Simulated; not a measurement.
# Single-point calculation of C₃H₁₀OSi (charge +1)

- system: C₃H₁₀OSi, charge +1, multiplicity 10
- method: UKS B3LYP5/ANO-RCC-VTZP

Some settings of this run were made unusual or wrong on purpose. The geometry comes from this level: PBE0-D4/def2-TZVP.

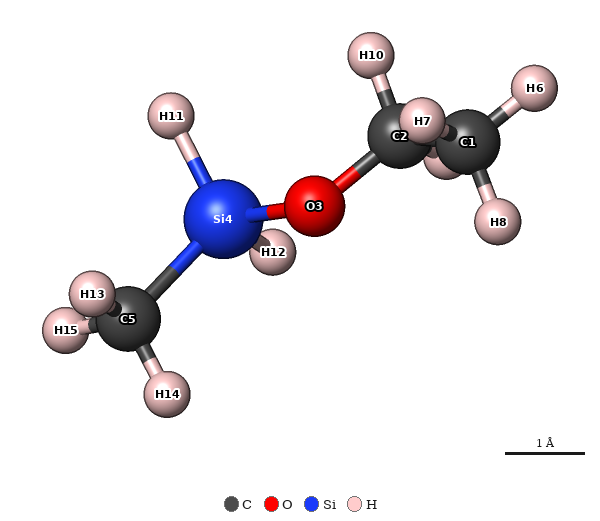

The structure as given in the input (ball-and-stick view, seen at a tilt; atoms are numbered from 1 in the order of the input).

## Input
```yaml
crystal:
  periodic: [false, false, false]
  atoms:
    - {symbol: C, position_ang: [-0.426723, 1.482702, 2.050825]}
    - {symbol: C, position_ang: [-0.333546, 0.104589, 1.444835]}
    - {symbol: O, position_ang: [-0.020230, 0.216413, 0.071439]}
    - {symbol: Si, position_ang: [0.180573, -1.092666, -0.905438]}
    - {symbol: C, position_ang: [0.578237, -0.464567, -2.605703]}
    - {symbol: H, position_ang: [-0.669805, 1.416442, 3.114036]}
    - {symbol: H, position_ang: [0.522145, 2.012104, 1.944153]}
    - {symbol: H, position_ang: [-1.203008, 2.067258, 1.553149]}
    - {symbol: H, position_ang: [-1.285615, -0.429300, 1.569022]}
    - {symbol: H, position_ang: [0.438830, -0.483909, 1.958791]}
    - {symbol: H, position_ang: [1.279445, -1.954520, -0.376695]}
    - {symbol: H, position_ang: [-1.064681, -1.916804, -0.911418]}
    - {symbol: H, position_ang: [1.492301, 0.133003, -2.593349]}
    - {symbol: H, position_ang: [-0.233788, 0.157822, -2.987810]}
    - {symbol: H, position_ang: [0.724066, -1.299068, -3.296435]}
basis:
  gaussian: {orbitals: ANO-RCC-VTZP, final_grid: {core_spheres: 5, valence_spheres: 4, degree: 11}}
total_charge: 1
magnetization: {spin_polarized: true, initial_magnetization: 9}
hamiltonian: {xc: {name: B3LYP5}}
```

Run on 4 threads of AMD EPYC, 23 GiB of memory available, shared host.

Run as:
```bash
dft run in.yaml --threads 4 --pin off --events-out ev --progress --plain --max-ram 10444MiB
```

## The program's output
```
Functional definition: B3LYP5
  name "B3LYP5"
  cite "Stephens, Devlin, Chabalowski & Frisch, J. Phys. Chem. 98, 11623 (1994) doi:10.1021/j100096a001"
  cite "Becke, Phys. Rev. A 38, 3098 (1988) doi:10.1103/PhysRevA.38.3098"
  cite "Lee, Yang & Parr, Phys. Rev. B 37, 785 (1988) doi:10.1103/PhysRevB.37.785"
  cite "Vosko, Wilk & Nusair, Can. J. Phys. 58, 1200 (1980) doi:10.1139/p80-159"
  parameter a0 = 0.2
  parameter ax = 0.72
  parameter ac = 0.81
  exchange = (1 - a0 - ax)*slater_x + ax*b88_x + a0*exact_x
  correlation = (1 - ac)*vwn5_c + ac*lyp_c
1799 factors; their error is unknown
mean field evaluation 1: about -13144.8408 eV, gradient 7.0e1 eV
mean field evaluation 2: about -13026.9166 eV, gradient 1.5e2 eV
mean field evaluation 4: about -13145.5710 eV, gradient 5.6e1 eV
mean field evaluation 8: about -13171.1271 eV, gradient 6.1e0 eV
mean field evaluation 16: about -13171.4910 eV, gradient 1.7e-1 eV
mean field evaluation 32: about -13171.5365 eV, gradient 4.0e-3 eV
mean field evaluation 64: about -13171.5365 eV, gradient 2.4e-6 eV
mean field evaluation 96: about -13170.7431 eV, gradient 1.3e0 eV
mean field -13171.53652333 eV, -484.0450392444 hartree, gradient 2.4e-6 eV, S^2 24.762399; 10 other end points of the search recorded, 0 dependent functions left out
reference -13171.53695440 eV, -484.0450550859 hartree; 29, 20 occupied and 265, 274 virtual orbitals, 1799 factors
Total energy: -13171.53695440 eV, -484.0450550859 hartree
Relativity: scalar
```

## Outcome

- outcome: converged
- total energy: −13171.5370 eV
- ⟨S²⟩: 24.762
- SCF solution under orbital rotations: stable
- wall time: 58 s (CPU time 3.7 min)
- peak memory: 2.2 GiB

## Diagnosis

A setting was made wrong on purpose: spin. The program still converged, but the numbers can't be taken as results for the intended system.
